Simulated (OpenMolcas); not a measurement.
## Cr⁴⁺: multiconfigurational calculation

- system: Cr⁴⁺, among 6 point charges of −2 e at 2.07 Å, tetragonal octahedron (D4h), axial distortion 1.09, whose field is part of the energies.
- method: state-averaged SS-CASPT2, IPEA shift 0.25, imaginary shift 0.1 hartree, closed shells 3s 3p correlated, active space 2 electrons in the shell 3d, basis ANO-RCC-VDZP, DKH2 scalar Hamiltonian, spin-orbit coupling by RASSI with atomic mean-field integrals (OpenMolcas)

## Input file
```
&GATEWAY
Coord
1

Cr 0.0 0.0 0.0
Basis=ANO-RCC-VDZP
Group=XYZ
NoMove
AngMom=0.0 0.0 0.0
AMFI
XField
3 Angstrom 0
2.070000 0.000000 0.000000 -2.000000
0.000000 2.070000 0.000000 -2.000000
0.000000 0.000000 2.256300 -2.000000
&SEWARD
&RASSCF
FileOrb=start.orb
Symmetry=1
Spin=3
nActEl=2 0 0
Inactive=3 6
Ras2=5 0
CIRoot=10 10 1
SDav=10
CIMx=300
Iter=120 100
PrWF=0.3
OrbListing=Nothing
MaxOrb=0
>>> COPY $Project.JobIph JOB001
&RASSCF
FileOrb=start.orb
Symmetry=1
Spin=1
nActEl=2 0 0
Inactive=3 6
Ras2=5 0
CIRoot=15 15 1
SDav=15
CIMx=300
Iter=120 100
PrWF=0.3
OrbListing=Nothing
MaxOrb=0
>>> COPY $Project.JobIph JOB002
&RASSI
NrOfJobIphs=2 10 15
1 2 3 4 5 6 7 8 9 10
1 2 3 4 5 6 7 8 9 10 11 12 13 14 15
IphNames
JOB001
JOB002
EJob
SpinOrbit
DIPRint=1.0
SOCoupling=1000.0
Subsets=2
Property=9
'ANGMOM' 1 'ANGMOM' 2 'ANGMOM' 3 'MLTPL  1' 1 'MLTPL  1' 2 'MLTPL  1' 3
'AMFI' 1 'AMFI' 2 'AMFI' 3
SOProperty=3
'ANGMOM' 1 'ANGMOM' 2 'ANGMOM' 3
>>> COPY JOB001 $Project.JobIph
&CASPT2
Multistate=10 1 2 3 4 5 6 7 8 9 10
NoMult
Frozen=2 3
IPEA=0.25
Imaginary=0.1
MaxIter=60
WThr=0.0 0.3 0.05
PrWF=0.5
NoMix
>>> COPY JOB002 $Project.JobIph
&CASPT2
Multistate=15 1 2 3 4 5 6 7 8 9 10 11 12 13 14 15
NoMult
Frozen=2 3
IPEA=0.25
Imaginary=0.1
MaxIter=60
WThr=0.0 0.3 0.05
PrWF=0.5
NoMix
```

The file start.orb holds starting orbitals from an earlier step. A driver script formed the levels outside the program, from RASSI's spin-orbit matrix and the CASPT2 energies (for multi-state variants, the effective Hamiltonian), averaged over the components of each term or state. The log and the time are those of the CASPT2 step.

Hardware: 1 thread of Intel Xeon @ 2.50GHz (Skylake/Cascade Lake), 96 GiB of memory available, shared host.

Command:
```bash
OMP_NUM_THREADS=1 MOLCAS_MEM=1689 MOLCAS_PROJECT=a pymolcas a.inp > a.log  # once for each step of the input, in one work folder
```

## Log (extracts)
```
--- CASPT2 ---
Orbital specifications:
      -----------------------

      Symmetry species                           1   2
                                                ag  au
      Frozen orbitals                            2   3
      Inactive orbitals                          1   3
      Active orbitals                            5   0
      Secondary orbitals                         7  13
      Deleted orbitals                           0   0
      Number of basis functions                 15  19
Type of calculation                        SS-CASPT2
      Fock operator                              state-specific
      IPEA shift                                 0.25
      Real shift                                 0.00
      Imaginary shift                            0.10
      The input orbitals will be transformed to quasi-canonical
Reference energy:       -1057.9413905313
      E2 (Non-variational):      -0.2288019672
      Shift correction:          -0.0000630896
      E2 (Variational):          -0.2288650568
      Total energy:           -1058.1702555882
      Residual norm:              0.0000001116
      Reference weight:           0.96471
      Contributions to the CASPT2 correlation energy
      Active & Virtual Only:         -0.0033285274
      One Inactive Excited:          -0.0773938823
      Two Inactive Excited:          -0.1480795575
Reference energy:       -1057.9388083349
      E2 (Non-variational):      -0.2272496784
      Shift correction:          -0.0000615288
      E2 (Variational):          -0.2273112071
      Total energy:           -1058.1661195421
      Residual norm:              0.0000000702
      Reference weight:           0.96522
      Contributions to the CASPT2 correlation energy
      Active & Virtual Only:         -0.0032227060
      One Inactive Excited:          -0.0767084298
      Two Inactive Excited:          -0.1473185426
::    CASPT2 Root  1     Total energy:  -1058.17025559
::    CASPT2 Root  2     Total energy:  -1058.16611954
::    CASPT2 Root  3     Total energy:  -1058.16611954
::    CASPT2 Root  4     Total energy:  -1058.15785566
::    CASPT2 Root  5     Total energy:  -1058.15881993
::    CASPT2 Root  6     Total energy:  -1058.15881993
::    CASPT2 Root  7     Total energy:  -1058.14500536
::    CASPT2 Root  8     Total energy:  -1058.09133661
::    CASPT2 Root  9     Total energy:  -1058.09133663
::    CASPT2 Root 10     Total energy:  -1058.07829314
--- CASPT2 ---
Orbital specifications:
      -----------------------

      Symmetry species                           1   2
                                                ag  au
      Frozen orbitals                            2   3
      Inactive orbitals                          1   3
      Active orbitals                            5   0
      Secondary orbitals                         7  13
      Deleted orbitals                           0   0
      Number of basis functions                 15  19
Type of calculation                        SS-CASPT2
      Fock operator                              state-specific
      IPEA shift                                 0.25
      Real shift                                 0.00
      Imaginary shift                            0.10
      The input orbitals will be transformed to quasi-canonical
Reference energy:       -1057.8658472149
      E2 (Non-variational):      -0.2421401668
      Shift correction:          -0.0000740417
      E2 (Variational):          -0.2422142086
      Total energy:           -1058.1080614235
      Residual norm:              0.0000001480
      Reference weight:           0.96127
      Contributions to the CASPT2 correlation energy
      Active & Virtual Only:         -0.0081353501
      One Inactive Excited:          -0.0777777015
      Two Inactive Excited:          -0.1562271152
Reference energy:       -1057.8622805965
      E2 (Non-variational):      -0.2427439945
      Shift correction:          -0.0000749549
      E2 (Variational):          -0.2428189494
      Total energy:           -1058.1050995459
      Residual norm:              0.0000001851
      Reference weight:           0.96103
      Contributions to the CASPT2 correlation energy
      Active & Virtual Only:         -0.0082578191
      One Inactive Excited:          -0.0780703809
      Two Inactive Excited:          -0.1564157944
::    CASPT2 Root  1     Total energy:  -1058.10806142
::    CASPT2 Root  2     Total energy:  -1058.10509955
::    CASPT2 Root  3     Total energy:  -1058.10509954
::    CASPT2 Root  4     Total energy:  -1058.10279607
::    CASPT2 Root  5     Total energy:  -1058.09911027
::    CASPT2 Root  6     Total energy:  -1058.06437626
::    CASPT2 Root  7     Total energy:  -1058.06125259
::    CASPT2 Root  8     Total energy:  -1058.06125258
::    CASPT2 Root  9     Total energy:  -1058.05999305
::    CASPT2 Root 10     Total energy:  -1058.05559596
::    CASPT2 Root 11     Total energy:  -1058.05559597
::    CASPT2 Root 12     Total energy:  -1058.05391798
::    CASPT2 Root 13     Total energy:  -1058.04121419
::    CASPT2 Root 14     Total energy:  -1058.04014818
::    CASPT2 Root 15     Total energy:  -1057.91780655
```

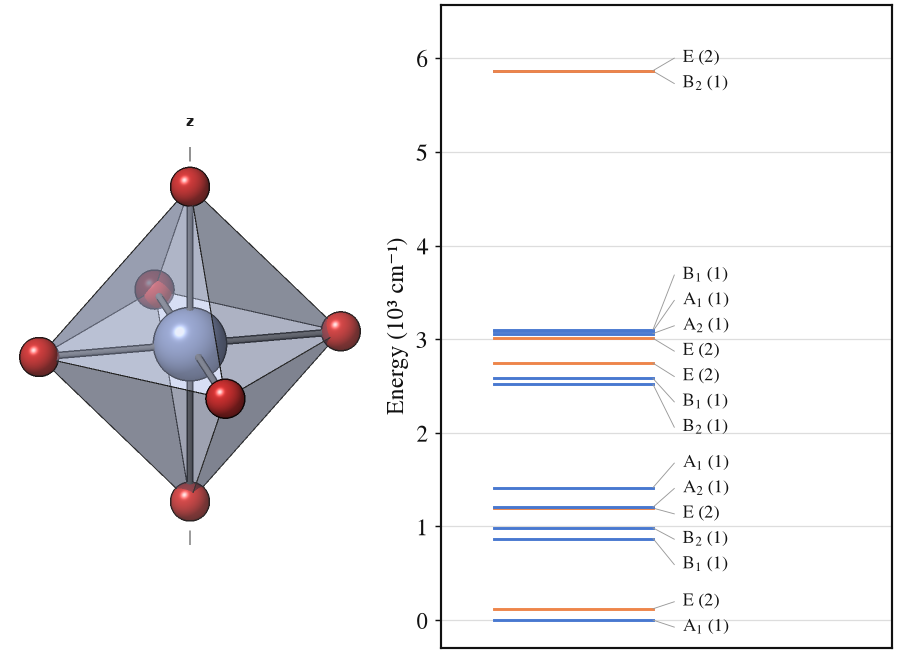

Figure 1. Cr⁴⁺ (3d²) among 6 point charges of −2 e at 2.07 Å, arranged as: tetragonal octahedron (D4h), axial distortion 1.09, with its levels. Labels give the representation in O, Td, D4 or D3 as the site allows (double group for half-integer spin) where it could be assigned and, in brackets, the degeneracy; spin-free states, where drawn, share the zero of the spin-orbit levels. The ground level is A₁, non-degenerate, 100 % from states of spin multiplicity 3. The next level lies at 121 cm⁻¹ (E).

## Summary

- outcome: converged
- energy of the lowest spin-free term: −1058.17026 hartree
- energy of the lowest spin-orbit level: −1058.17143 hartree
- CASPT2 correlation energy: −0.2289 hartree
- largest spread among components of a term: 0.0 cm⁻¹
- lowest reference weight: 0.956
- wall time: 2 s

## Remarks

Caveats: point charges lack covalency, field too small at true ligand charges.
